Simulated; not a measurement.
# What other settings do to the phonons of Be3N2 (P-3m1)

Which inputs matter for the phonons of Be3N2 (P-3m1), and which break the run?

Method: DFT PBEsol, scalar-relativistic, plane waves, PAW.

## 1. The starting structure

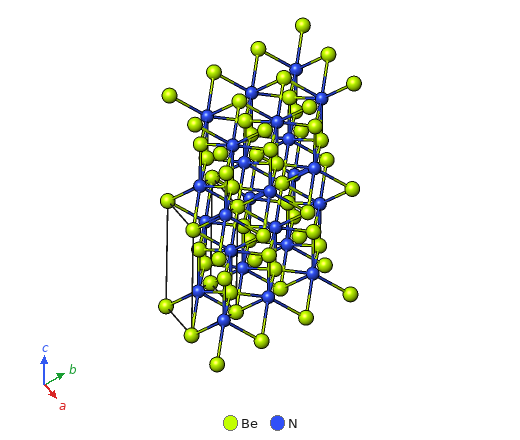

The starting structure, seen slightly off an axis (beryllium green, nitrogen blue). 2×3×2 cells are drawn. Bonds to atoms that aren't drawn are left out. Some periodic images of atoms are drawn too.

## 2. Linear response at the zone centre

The cell comes from relaxations at this level that are not shown. The zone centre comes first: it holds the modes that light can see, as far as symmetry allows. The response to a homogeneous field gives the Born charges and the dielectric tensor, and its change with displacement the Raman tensors.

File input.yaml:

```yaml
crystal:
  lattice:
    - [2.8050806161, 0.0, 0.0]
    - [-1.4025403081, 2.4292710732, 0.0]
    - [0.0, 0.0, 4.6328422625]
  atoms:
    - { symbol: Be, position: [0.0, 0.0, 0.0] }
    - { symbol: Be, position: [0.6666666667, 0.3333333333, 0.6490792928] }
    - { symbol: Be, position: [0.3333333333, 0.6666666667, 0.3509207072] }
    - { symbol: "N", position: [0.3333333333, 0.6666666667, 0.7476525402] }
    - { symbol: "N", position: [0.6666666667, 0.3333333333, 0.2523474598] }
kpoints:
  mp_grid: { grid: [12, 12, 8] }
hamiltonian:
  xc: pbesol
scf:
  occupations: { method: fixed }
output:
  eigenvalues: true
phonons:
  method: dfpt
  dielectric: true
  rigid_motions: translations
  raman: true
```

Launch:

```console
dft run input.yaml --threads 4 --pin off --max-ram 7168MiB --backend cpu --events-out ev --progress --plain --runs-dir out
```

Numbers of over 12 decimals in the logs are rounded to 6 here.

The program printed:

```text
Engine: dft, aarch64-unknown-linux-gnu
Pseudopotentials: kind: paw
Pseudopotential: Be, paw, valence charge 2, recommended cutoff 420 eV (normal), Be.paw
Pseudopotential: N, paw, valence charge 5, recommended cutoff 420 eV (normal), N.paw
Functional definition: PBEsol
  exchange = pbesol_x
  correlation = pbesol_c
Crystal: 5 atoms, lattice volume = 31.570 Å³
Basis set: ecut = 420 eV, 627 PW (Γ), exchange–correlation on 40×40×64 points (8 copies of the dense FFT grid, shifted against one another)
Bands: 13, of which v1, the nominal top of the filled ones, is band 8 counted from 1 (7 counted from 0)
Symmetry: 12 space group operations
k-points: 320 of 1152 (irreducible under 2 space group operations, time reversal used)
Non-local potential: Be, projectors of the file, l = 0: 2, l = 1: 2, l = 2: 1
Non-local potential: N, projectors of the file, l = 0: 2, l = 1: 2, l = 2: 1
PAW form: soft (Blöchl's): semilocal exchange-correlation on the pseudo side does not see the compensation charge
PAW frozen core: Be, regenerated for the run's functional, and the local potential with it (the file was generated under x = pbe(κ = 0.804, μ = 0.219515), c = pbe(β = 0.066725))
PAW frozen core: N, regenerated for the run's functional, and the local potential with it (the file was generated under x = pbe(κ = 0.804, μ = 0.219515), c = pbe(β = 0.066725))
PAW one-centre angular grid: Be, 110 points (default); XC on 64 Gauss nodes
PAW one-centre angular grid: N, 110 points (default); XC on 64 Gauss nodes
Initial density: superposition of atomic densities (neutral atoms: chi_scale 0, normalization atom), corrected by the library's trained network
Initial wavefunctions: pseudopotential atomic-orbital guess
Functional: x = pbesol(κ = 0.804, μ = 0.123457), c = pbesol(β = 0.046)
SCF iter   1: F=—  HF=-1032.815970 eV  |F-HF|=—  |Δ(HF+E_count)|=         —  Δρ=1.02e-2  dr2=3.34e-2  ethr=1.77e-3  ⟨swp⟩=5.1  Hψ=22517  notcnv=0  defer=907
preconditioner: auto → none  [insulator: Δε(μ)=4.122 eV  Ē_g=14.998 eV  n_scr=2 (ndim 8)  ℏωp=26.4 eV  f_vac=0.000  ε∞_Penn≈4.1]
SCF iter   2: F=—  HF=-1032.807010 eV  |F-HF|=—  |Δ(HF+E_count)|=   8.96e-3  Δρ=3.47e-3  dr2=3.09e-3  ethr=2.09e-4  ⟨swp⟩=2.7  Hψ=9598  notcnv=0  defer=950
SCF iter   3: F=—  HF=-1032.805988 eV  |F-HF|=—  |Δ(HF+E_count)|=   1.02e-3  Δρ=9.35e-4  dr2=1.54e-4  ethr=1.93e-5  ⟨swp⟩=2.0  Hψ=6419  notcnv=0  defer=954
SCF iter   4: F=—  HF=-1032.805935 eV  |F-HF|=—  |Δ(HF+E_count)|=   5.35e-5  Δρ=1.94e-4  dr2=2.85e-5  ethr=9.65e-7  ⟨swp⟩=2.3  Hψ=6418  notcnv=0  defer=535
SCF iter   5: F=—  HF=-1032.805926 eV  |F-HF|=—  |Δ(HF+E_count)|=   9.19e-6  Δρ=3.59e-5  dr2=1.53e-7  ethr=1.78e-7  ⟨swp⟩=2.1  Hψ=5478  notcnv=0  defer=320
SCF iter   6: F=—  HF=-1032.805926 eV  |F-HF|=—  |Δ(HF+E_count)|=   3.29e-7  Δρ=6.08e-6  dr2=7.81e-9  ethr=9.54e-10  ⟨swp⟩=2.5  Hψ=6541  notcnv=0  defer=323
SCF iter   7: F=-1032.805926 eV  HF=-1032.805926 eV  |F-HF|=1.66e-11  |Δ(HF+E_count)|=   1.01e-9  Δρ=5.57e-7  dr2=2.73e-11  ethr=1.00e-12  ⟨swp⟩=8.5  Hψ=25587  notcnv=0
SCF 1 converged in 7 iterations: F = -1032.805926 eV  dr2 = 2.73e-11
  greatest PAW one-centre occupation: 0.779 electrons in one spin orbital (limit 2), on the N atom at site 4 (counted from 0), in its partial waves of l = 0
DFPT response loops at Γ: preconditioner auto → none (the input reference at scf.mixing.eps_inf says where Resta's filter doesn't serve); β = 0.50; Broyden in place of MSR1
── the response to a field inside a basis, on 12×12×8 k-points: an SCF that follows is theirs, and a resumed run solves both again ──
Bands: 9, of which v1, the nominal top of the filled ones, is band 8 counted from 1 (7 counted from 0)
k-points: 312 of 1152 (irreducible under 4 space group operations)
Initial density: handed on by an earlier stage of this run
Initial wavefunctions: pseudopotential atomic-orbital guess (no wavefunctions were taken with the density)
Eigensolver: Dense (312 Hₖ)
SCF iter   1: F=—  HF=-1032.808948 eV  |F-HF|=—  |Δ(HF+E_count)|=         —  Δρ=4.78e-4  dr2=1.03e-5  ethr=1.00e-1
preconditioner: auto → none  [insulator: Δε(μ)=4.265 eV  Ē_g=12.801 eV  n_scr=2 (ndim 8)  ℏωp=26.4 eV  f_vac=0.000  ε∞_Penn≈5.3]
SCF iter   2: F=—  HF=-1032.808955 eV  |F-HF|=—  |Δ(HF+E_count)|=   6.54e-6  Δρ=2.28e-4  dr2=2.69e-6  ethr=6.44e-8
SCF iter   3: F=—  HF=-1032.808957 eV  |F-HF|=—  |Δ(HF+E_count)|=   2.74e-6  Δρ=7.86e-5  dr2=7.22e-7  ethr=1.68e-8
SCF iter   4: F=—  HF=-1032.808957 eV  |F-HF|=—  |Δ(HF+E_count)|=   2.34e-8  Δρ=6.02e-6  dr2=3.53e-9  ethr=4.51e-9
SCF iter   5: F=—  HF=-1032.808957 eV  |F-HF|=—  |Δ(HF+E_count)|=   1.74e-9  Δρ=4.22e-7  dr2=2.09e-10  ethr=2.20e-11
SCF iter   6: F=-1032.808957 eV  HF=-1032.808957 eV  |F-HF|=3.00e-11  |Δ(HF+E_count)|=  5.46e-11  Δρ=1.86e-7  dr2=3.48e-11  ethr=1.31e-12
SCF 1 converged in 6 iterations: F = -1032.808957 eV  dr2 = 3.48e-11
DFPT response loops at Γ: mixed as the last ones told, above
DFPT response loops at Γ: mixed as the last ones told, above
DFPT response loops at Γ: mixed as the last ones told, above
SCF converged after 7 iterations
Free energy (F): -1032.805926 eV
Harris-Foulkes:  -1032.805926 eV  (|F-HF|=1.66e-11)
Internal energy: -1032.805926 eV  (E = F + TS)
E sigma→0 (E₀):  -1032.805926 eV
Fermi energy:    9.356234 eV
--- Per-component energies (eV) ---
  E_band       = 43.338183
  E_kinetic    = 333.134713
  E_local      = -366.593400  (includes V_loc(G=0)·N_el)
  E_nonlocal   = 104.208435
  E_hartree    = 117.363101
  E_xc         = -181.400152
  E_vxc        = -219.101340  (∫ρ·V_xc dr)
  E_paw        = -417.191894  (= ΣΔE_a)
  E_vpaw       = -43.036617  (= ΣTr[D̂ρ^β])
  E_aug_tail   = 0.000188  (compensation charges beyond the density's cutoff)
  E_ewald      = -622.411707
  E_core_change = 0.084792  (= ΣΔE_core)
  E_smearing   = -0.000000  (= −TS)
  E_closure    = -0.000000  (closes the sum)
  Σ components = -1032.805926   (vs F -1032.805926, Δ=0.00e0)
--- Band table (eV; the first three rows and the last of 320) ---
  k-point 0: bands = [... 4 lower, 7.8405, 8.9861, 8.9861, 9.3146, 15.8580, 16.5296, 17.6917, 17.6917, ... 1 higher]
  k-point 1: bands = [... 4 lower, 7.8687, 8.8727, 8.9619, 8.9619, 16.0529, 16.5640, 17.6191, 17.6191, ... 1 higher]
  k-point 2: bands = [... 4 lower, 7.9437, 7.9437, 8.8957, 8.8957, 16.1336, 17.0379, 17.4628, 17.4628, ... 1 higher]
  k-point 319: bands = [... 4 lower, 4.3079, 4.5642, 7.0043, 8.0445, 15.7474, 16.0192, 18.2967, 18.6682, ... 1 higher]
--- Phonons (Γ-DFPT): 6 representative perturbations + reference, on 320 of 1152 k-points (Σ response iterations 17) ---
  k mesh reduced under 2 symmetry operations, with k and −k counted as one. Each operation leaves every solved perturbation unchanged. A smaller set is not considered because the run solves the response to a homogeneous field
  ASR residual: 4.210e-4 → 0.000e0 eV/Å²; symmetrization residual: 1.459e-5 eV/Å²
  ASR residual per site (eV/Å²): 8.49e-5 4.21e-4 4.21e-4 9.62e-5 9.62e-5
  Γ frequencies (cm⁻¹): -90.30 -90.30 0.00 0.00 0.00 267.02 413.93 413.93 586.37 773.65 799.82 809.06 809.06 817.56 817.56
  ε∞ (high-frequency dielectric tensor):
        5.015202     0.000000     0.000000
        0.000000     5.015202    -0.000000
        0.000000    -0.000000     5.608921
  softest optical mode at Γ: -90.30 cm⁻¹; the repairs (sum rule, projections) moved no ω² at Γ by more than (4.39 cm⁻¹)²
  Born effective charges Z* (e; rows j = field, columns β = displacement):
    site 0:
         2.29793    0.00000    0.00000
         0.00000    2.29793   -0.00000
         0.00000   -0.00000    2.50481
    site 1:
         1.59491    0.00000    0.00000
         0.00000    1.59491   -0.00000
         0.00000   -0.00000    1.65066
    site 2:
         1.59491    0.00000    0.00000
         0.00000    1.59491   -0.00000
         0.00000   -0.00000    1.65066
    site 3:
        -2.74387   -0.00000   -0.00000
        -0.00000   -2.74387    0.00000
        -0.00000    0.00000   -2.90306
    site 4:
        -2.74387   -0.00000   -0.00000
        -0.00000   -2.74387    0.00000
        -0.00000    0.00000   -2.90306
  Z* charge neutrality: 9.878e-6 e pre-enforcement
  k-mesh period / interband length: 33.7 Å / 1.49 Å = 22.62 at k = (0.0000, 0.0000, -0.5000), direct gap 7.230 eV — 14 or more, which is no proof of convergence
  Raman tensors (in the event stream and the table raman_tensors.tsv): an entry may err by 3.4e-3 Å², one of the second-order susceptibility by 2.2e-20 pm/V (basis, points and sum rule); their sum over the sites missed zero by 4.441e-16 Å² ahead of its enforcement
  optical modes at Γ without the LO–TO term, one row a degenerate level:
      ω (cm⁻¹)  modes    IR ((D/Å)²/amu)  static Raman (Å⁴/amu)  depolarisation
        -90.30      2            42.4101                 0.0000               —
        267.02      1            57.2073                 0.0000               —
        413.93      2             0.0000                 4.0156           0.750
        586.37      1             0.0000                32.7164           0.210
        773.65      1             0.0000                 3.4474           0.749
        799.82      1             0.5667                 0.0000               —
        809.06      2            60.2756                 0.0000               —
        817.56      2             0.0000                 1.4864           0.750
  optical modes at Γ + LO–TO along q̂ = [1.0000, 0.0000, 0.0000]:
      ω (cm⁻¹)  modes    IR ((D/Å)²/amu)  static Raman (Å⁴/amu)  depolarisation
        -90.30      1            21.2051                 0.0000               —
        267.02      1            57.2073                 0.0000               —
        387.46      1             5.7110                 0.0000               —
        413.93      2             0.0000                 4.0156           0.750
        586.37      1             0.0000                32.7164           0.210
        773.65      1             0.0000                 3.4474           0.749
        799.82      1             0.5667                 0.0000               —
        809.06      1            30.1378                 0.0000               —
        817.56      2             0.0000                 1.4864           0.750
       1089.93      1            45.6318                 0.0000               —
  optical modes at Γ + LO–TO along q̂ = [0.0000, 1.0000, 0.0000]:
      ω (cm⁻¹)  modes    IR ((D/Å)²/amu)  static Raman (Å⁴/amu)  depolarisation
        -90.30      1            21.2051                 0.0000               —
        267.02      1            57.2073                 0.0000               —
        387.46      1             5.7110                 0.0000               —
        413.93      2             0.0000                 4.0156           0.750
        586.37      1             0.0000                32.7164           0.210
        773.65      1             0.0000                 3.4474           0.749
        799.82      1             0.5667                 0.0000               —
        809.06      1            30.1378                 0.0000               —
        817.56      2             0.0000                 1.4864           0.750
       1089.93      1            45.6318                 0.0000               —
  optical modes at Γ + LO–TO along q̂ = [0.0000, 0.0000, 1.0000]:
      ω (cm⁻¹)  modes    IR ((D/Å)²/amu)  static Raman (Å⁴/amu)  depolarisation
        -90.30      2            42.4101                 0.0000               —
        413.93      2             0.0000                 4.0156           0.750
        586.37      1             0.0000                32.7164           0.210
        773.65      1             0.0000                 3.4474           0.749
        783.80      1             6.4205                 0.0000               —
        809.06      2            60.2756                 0.0000               —
        817.56      2             0.0000                 1.4864           0.750
        890.27      1            51.3535                 0.0000               —
```

Wall time 3 min (4 threads of Arm Neoverse V1, shared host); peak memory 1.9 GiB; 12 min of CPU time.

In the SCF lines HF is the Harris–Foulkes energy and dr2 the Hartree energy of the density residual, in eV; the loop may stop once dr2 is under the threshold and the program's other checks hold. Hψ counts applications of the Hamiltonian.

Numbers from this step:

```yaml
gap_on_the_k_mesh: 4.224 eV
volume_per_atom: 6.314 Å³
sum_rule_residual_before_enforcement: 4.21e-4 eV/Å²
miss_of_the_charge_sum_rule: 9.88e-6 e
point_group: -3m
highest_optical_mode_at_the_zone_centre_no_lo_to_term: 817.6 cm⁻¹
lowest_optical_zone_centre_mode: -90.3 cm⁻¹
mean_high_frequency_dielectric_constant: 5.213
largest_born_charge_third_of_the_trace: -2.797 e
top_of_the_zone_centre_spectrum_with_the_field: 1090 cm⁻¹
```

Without the LO-TO term. Patterns of degenerate modes are one choice out of their space. The modes at Γ (shares of kinetic energy by element, %) (negative means imaginary):

| mode | frequency (cm⁻¹) | symmetry | Be % | N % |
| --- | --- | --- | --- | --- |
| 1 | -90.3 | Eu | 86 | 14 |
| 2 | -90.3 | Eu | 86 | 14 |
| 3 | 0.0 | acoustic | 49 | 51 |
| 4 | 0.0 | acoustic | 49 | 51 |
| 5 | 0.0 | acoustic | 49 | 51 |
| 6 | 267.0 | A2u | 54 | 46 |
| 7 | 413.9 | Eg | 26 | 74 |
| 8 | 413.9 | Eg | 26 | 74 |
| 9 | 586.4 | A1g | 58 | 42 |
| 10 | 773.6 | A1g | 42 | 58 |
| 11 | 799.8 | A2u | 97 | 3 |
| 12 | 809.1 | Eu | 65 | 35 |
| 13 | 809.1 | Eu | 65 | 35 |
| 14 | 817.6 | Eg | 74 | 26 |
| 15 | 817.6 | Eg | 74 | 26 |

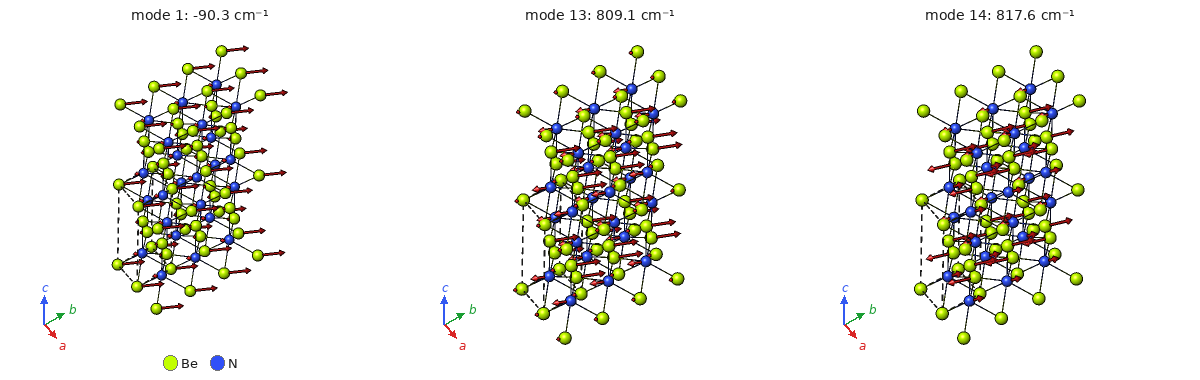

Displacement patterns of modes 1, 13 and 14 at Γ; arrows are exaggerated. Bonds to atoms that aren't drawn are left out. 2×3×2 cells are drawn. Some periodic images of atoms are drawn too.

Before it was imposed, the acoustic sum rule was missed by 4.2e-4 eV/Å² and the charge sum rule by 9.9e-6 e. Small misses are needed for a sound result but don't prove that mesh and cutoff are converged. The lowest optical mode is imaginary, 90.3i cm⁻¹, so the energy falls along it.

(Part 1 of 3 ends here.)

[Logs are printed without paths, hosts, clocks, repeated set-up lines and the standing remarks that a program may print on its own settings, such as how far it seeks lower states.]

[Hosts, paths, dates, database ids (printed as entryN), source tags and the programs' standing remarks are cut or masked in the printed files.]
